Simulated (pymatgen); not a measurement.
# Diffraction lines of CdF₂

CdF₂ is cubic, space group Fm3̄m (No. 225). The X-ray powder pattern was calculated from the crystal structure from 5° to 60° for Cu Kα₁ radiation (1.5406 Å) (kinematic theory, neutral, spherical atoms, the atoms at rest). Lines under 0.5 % of the strongest are left out. Each line is drawn as a peak 0.15° wide.

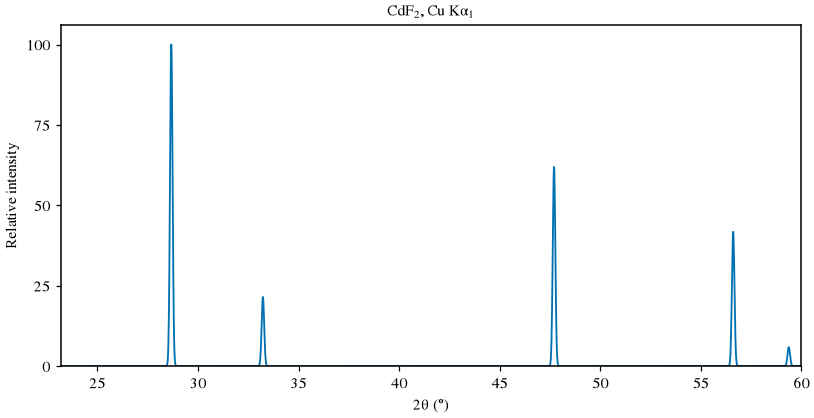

**Which spacing of lattice planes gives the strongest line?** d = λ / (2 sin θ) = 1.5406 / (2 × sin 14.335°) = 3.111 Å; the planes are (111).

**The line at 47.70° is (220). How long is the edge of the cubic cell?** a = d√8 = 1.905 × 2.828 = 5.39 Å.

**Where would the line at 47.70° stand with Co Kα radiation (1.79026 Å)?** The spacing stays at 1.905 Å, so sin θ = 1.79026 / (2 × 1.905) = 0.4699 and 2θ = 56.1°.

Run time: 1.3 s on 1 thread of Arm Neoverse V2, shared host (pymatgen, X-ray powder pattern, CdF2).
